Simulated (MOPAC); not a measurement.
**C2H5I (iodoethane): PM6-D3**

Aim: the adiabatic ionisation energy of C2H5I (iodoethane) at PM6-D3, from 2 runs. 

The results are computed with MOPAC 23.2.5.

2 further runs of the same task are left out: 2 set aside as unsound or not needed.

**What was measured.**

Active Thermochemical Tables quotes, for the gas at 298.15 K: heat of formation -1.7 kcal/mol.

The runs below are set against these values where they give the same quantity.

### Step 1. The molecule

C2H5I has 8 atoms, charge 0, and is taken as a singlet. SMILES: `CCI`. All atoms were displaced at random from a relaxed shape. The run starts from this shape.

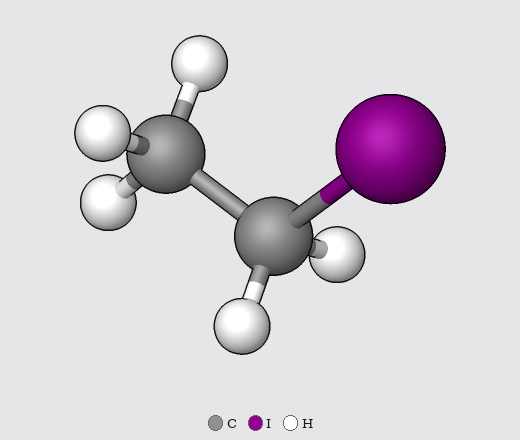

The structure, seen from a chosen angle (carbon grey, iodine purple, hydrogen white).

### Step 2. A geometry optimisation at PM6-D3

job.mop reads:

```
MULLIK DISP BONDS GNORM=0.01 CYCLES=300 PM6-D3 AUX(PRECISION=6) THREADS=1
C2H5I

C     -0.488213 1     0.571972 1    -0.285327 1
C      0.249816 1    -0.624153 1     0.171567 1
I      2.120684 1    -0.106078 1     1.123901 1
H     -1.439966 1     0.262053 1    -0.759013 1
H      0.090111 1     1.132151 1    -1.041866 1
H     -0.741952 1     1.245489 1     0.532695 1
H      0.517075 1    -1.275531 1    -0.650131 1
H     -0.306645 1    -1.190348 1     0.925259 1
```

Run with:

```
$ mopac job.mop
```

job.out:

```text
MOPAC v23.2.5
PM6-D3 CALCULATION RESULTS
[...]
 *  GNORM      - EXIT WHEN GRADIENT NORM DROPS BELOW 0.010
[...]
           Empirical Formula: C2 H5 I  =     8 atoms
      MOLECULAR POINT GROUP   :   Cs
[...]
 CYCLE:     1 TIME:   0.008 TIME LEFT:  2.00D  GRAD.:    32.707 HEAT: 0.5941266
[...]
 CYCLE:    32 TIME:   0.000 TIME LEFT:  2.00D  GRAD.:     0.009 HEAT:-0.1397586
[...]
     SCF FIELD WAS ACHIEVED
[...]
                              SUM =         -0.13976 KCAL/MOL = FINAL HEAT OF FORMATION
          TOTAL ENERGY            =       -561.93569 EV
          ELECTRONIC ENERGY       =      -1502.51667 EV
          CORE-CORE REPULSION     =        940.58098 EV
          COSMO AREA              =        109.79 SQUARE ANGSTROMS
          COSMO VOLUME            =         97.49 CUBIC ANGSTROMS
          GRADIENT NORM           =          0.00928          =       0.00328 PER ATOM
          IONIZATION POTENTIAL    =          9.726695 EV
          HOMO LUMO ENERGIES (EV) =         -9.727 -0.734
          NO. OF FILLED LEVELS    =         10
          MOLECULAR WEIGHT        =        155.9660         POINT GROUP:  Cs
[...]
                             CARTESIAN COORDINATES
   1    C       -0.500925685     0.577875025    -0.296799843
   2    C        0.246942546    -0.639409482     0.174054718
   3    I        2.129230269    -0.104529321     1.127764450
   4    H       -1.450327026     0.292313414    -0.775226215
   5    H        0.070560001     1.160467180    -1.034092681
   6    H       -0.747384034     1.262328586     0.528065703
   7    H        0.516825037    -1.313952981    -0.652489352
   8    H       -0.313143665    -1.212430970     0.928352318
           Empirical Formula: C2 H5 I  =     8 atoms
      MOLECULAR POINT GROUP   :   Cs
[...]
              NET ATOMIC CHARGES AND DIPOLE CONTRIBUTIONS
  ATOM NO.   TYPE          CHARGE      No. of ELECS.   s-Pop       p-Pop       d-Pop
    1          C          -0.457051        4.4571     1.07947     3.37758
    2          C          -0.229393        4.2294     1.09254     3.13685
    3          I          -0.140103        7.1401     1.98327     5.15237     0.00447
    4          H           0.156875        0.8431     0.84313
    5          H           0.167611        0.8324     0.83239
    6          H           0.167651        0.8323     0.83235
    7          H           0.167206        0.8328     0.83279
    8          H           0.167205        0.8328     0.83280
 DIPOLE           X         Y         Z       TOTAL
 POINT-CHG.    -2.080    -0.352    -1.069     2.365
 HYBRID         0.427     0.134     0.216     0.497
 SUM           -1.652    -0.218    -0.853     1.872
[...]
 * JOB ENDED NORMALLY *
[...]
```

Run time: 0.12 s. Hardware: 1 thread of Arm Neoverse N1, shared host.

The path in brief:

```
step  energy from the first frame kept (eV)  largest force (eV/Å)
   0                                 0.0000                0.8926
   2                                -0.0184                0.5324
   4                                -0.0285                0.2470
   6                                -0.0313                0.0850
   8                                -0.0317                0.0502
  10                                -0.0318                0.0131
  12                                -0.0318                0.0073
  14                                -0.0318                0.0024
  16                                -0.0318                0.0018
  18                                -0.0318                0.0015
  20                                -0.0318                0.0012
  22                                -0.0318                0.0011
  24                                -0.0318                0.0005
  26                                -0.0318                0.0004
  28                                -0.0318                0.0003
  30                                -0.0318                0.0003
  31                                -0.0318                0.0003
```

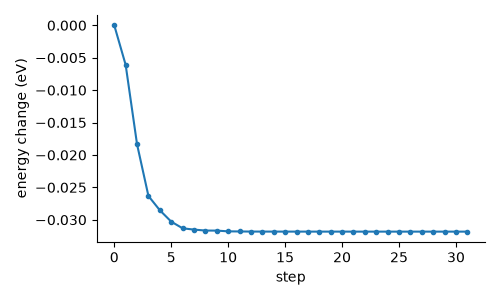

Energy along the run.

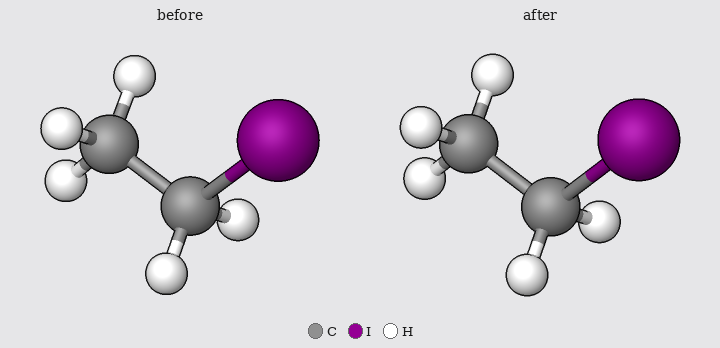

Before and after, at one scale.

After the run. Bond lengths: C1–C2 1.504 Å, C2–I3 2.177 Å, C1–H4 1.101 Å, C1–H5 1.100 Å, C1–H6 1.100 Å, C2–H7 1.100 Å, C2–H8 1.100 Å. Some angles: C1–C2–I3 111.6°, C1–C2–H7 112.5°, C1–C2–H8 112.5°, I3–C2–H7 105.5°, I3–C2–H8 105.5°, C2–C1–H4 110.8°, C2–C1–H5 112.3°, C2–C1–H6 112.3°, H7–C2–H8 108.7°, H4–C1–H5 107.1°.

### Step 3. The doublet cation: a structure relaxation at PM6-D3

calc.mop reads:

```
PM6-D3 UHF DISP CYCLES=300 CHARGE=1 GNORM=0.05 DOUBLET AUX(PRECISION=6) T=10M THREADS=1
optimise of C2H5I

C -0.500926 1 0.577875 1 -0.296800 1
C 0.246943 1 -0.639409 1 0.174055 1
I 2.129230 1 -0.104529 1 1.127764 1
H -1.450327 1 0.292313 1 -0.775226 1
H 0.070560 1 1.160467 1 -1.034093 1
H -0.747384 1 1.262329 1 0.528066 1
H 0.516825 1 -1.313953 1 -0.652489 1
H -0.313144 1 -1.212431 1 0.928352 1
```

Run with:

```
$ mopac calc.mop
```

calc.out, cut to the lines that bear on the results:

```text
MOPAC v23.2.5
PM6-D3 CALCULATION RESULTS
[...]
 *  GNORM      - EXIT WHEN GRADIENT NORM DROPS BELOW 0.050
[...]
           Empirical Formula: C2 H5 I  =     8 atoms
      MOLECULAR POINT GROUP   :   Cs
[...]
 CYCLE:     1 TIME:   0.016 TIME LEFT: 10.00M  GRAD.:    42.778 HEAT:  214.3220
[...]
 CYCLE:    38 TIME:   0.000 TIME LEFT: 10.00M  GRAD.:     0.042 HEAT:  212.4801
[...]
     SCF FIELD WAS ACHIEVED
[...]
                              SUM =        212.48010 KCAL/MOL = FINAL HEAT OF FORMATION
          TOTAL ENERGY            =       -552.71634 EV
          ELECTRONIC ENERGY       =      -1483.17860 EV
          CORE-CORE REPULSION     =        930.46226 EV
          COSMO AREA              =        110.76 SQUARE ANGSTROMS
          COSMO VOLUME            =         98.47 CUBIC ANGSTROMS
          GRADIENT NORM           =          0.04220          =       0.01492 PER ATOM
          IONIZATION POTENTIAL    =         15.751989 EV
          ALPHA SOMO LUMO (EV)    =        -16.672 -6.640
          BETA  SOMO LUMO (EV)    =        -15.752 -8.615
          NO. OF ALPHA ELECTRONS  =         10
          NO. OF BETA  ELECTRONS  =          9
          MOLECULAR WEIGHT        =        155.9660         POINT GROUP:  Cs
[...]
                             CARTESIAN COORDINATES
[...]
              NET ATOMIC CHARGES AND DIPOLE CONTRIBUTIONS
  ATOM NO.   TYPE          CHARGE      No. of ELECS.   s-Pop       p-Pop       d-Pop
    1          C          -0.547874        4.5479     1.08638     3.46150
    2          C           0.016806        3.9832     1.14750     2.83569
    3          I           0.496888        6.5031     1.98535     4.51297     0.00479
    4          H           0.237637        0.7624     0.76236
    5          H           0.211851        0.7881     0.78815
    6          H           0.209365        0.7906     0.79063
    7          H           0.186731        0.8133     0.81327
    8          H           0.188597        0.8114     0.81140
 DIPOLE           X         Y         Z       TOTAL
 POINT-CHG.    -4.010    -0.840    -2.055     4.584
 HYBRID         0.639     0.167     0.320     0.734
 SUM           -3.371    -0.673    -1.735     3.851
[...]
                    (S**2)  =    0.805761
[...]
 * JOB ENDED NORMALLY *
[...]
```

It took 0.16 s on 1 thread of Arm Neoverse N1, shared host.

The path in brief:

```
step  energy from the first frame kept (eV)  largest force (eV/Å)
   0                                 0.0000                1.3162
   2                                -0.0612                0.6238
   4                                -0.0705                0.3562
   6                                -0.0759                0.1099
   8                                -0.0773                0.0630
  10                                -0.0780                0.0708
  12                                -0.0787                0.0436
  14                                -0.0795                0.0516
  16                                -0.0797                0.0281
  18                                -0.0798                0.0085
  20                                -0.0798                0.0044
  22                                -0.0798                0.0044
  24                                -0.0798                0.0028
  26                                -0.0798                0.0145
  28                                -0.0798                0.0041
  30                                -0.0799                0.0026
  32                                -0.0799                0.0099
  34                                -0.0799                0.0024
  36                                -0.0799                0.0011
  37                                -0.0799                0.0009
```

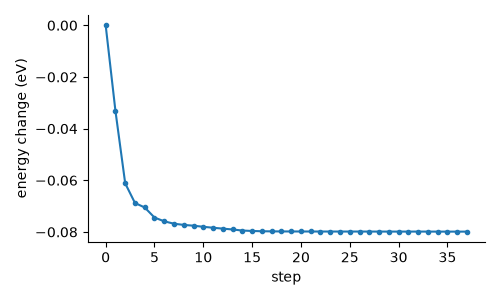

Energy along the run.

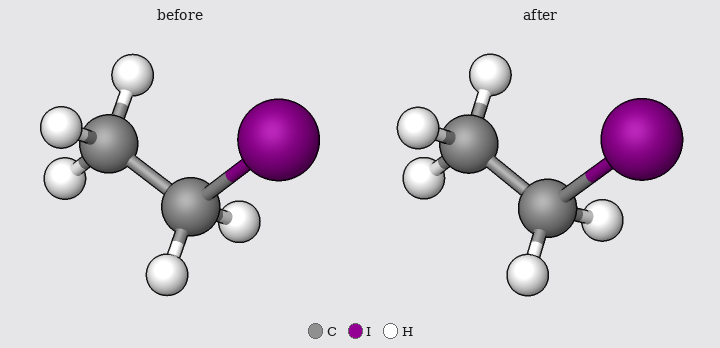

Before and after, at one scale.

After the run. Bond lengths: C1–C2 1.470 Å, C2–I3 2.299 Å, C1–H4 1.121 Å, C1–H5 1.106 Å, C1–H6 1.105 Å, C2–H7 1.107 Å, C2–H8 1.106 Å. Some angles: C1–C2–I3 110.2°, C1–C2–H7 116.3°, C1–C2–H8 116.4°, I3–C2–H7 99.2°, I3–C2–H8 99.9°, C2–C1–H4 109.4°, C2–C1–H5 115.3°, C2–C1–H6 115.4°, H7–C2–H8 112.0°, H4–C1–H5 104.3°.

### Step 4. Results

At PM6-D3:

| quantity | value |
| --- | --- |
| run 1, PM6-D3: total energy at the end | -20.65076 Eh |
| run 1, PM6-D3: dipole moment | 1.87 D |
| run 1, PM6-D3: HOMO energy | -9.73 eV |
| run 1, PM6-D3: LUMO energy | -0.73 eV |
| run 1, PM6-D3: HOMO–LUMO gap | 8.99 eV |
| run 1, PM6-D3: dispersion energy | -5.92 kJ/mol |
| run 1, PM6-D3: heat of formation | -0.1 kcal/mol |
| doublet cation: total energy at the end | -20.31195 Eh |
| doublet cation: HOMO energy (over α and β) | -15.75 eV |
| doublet cation: LUMO energy (over α and β) | -8.62 eV |
| doublet cation: dispersion energy | -5.85 kJ/mol |
| doublet cation: heat of formation | 212.5 kcal/mol |
| doublet cation: ⟨S²⟩ | 0.806 |
| adiabatic ionisation energy (to the doublet cation, no zero-point term) | 9.220 eV |

In words: The adiabatic ionisation energy (to the doublet cation, no zero-point term) is 9.22 eV (213 kcal/mol). The optimisation (run 1, PM6-D3) took 31 steps and changed the energy by -0.032 eV. The measured heat of formation at 298 K is -1.7 kcal/mol (Active Thermochemical Tables); the method is off by +1.5 kcal/mol. The optimisation (doublet cation) took 37 steps and changed the energy by -0.080 eV.
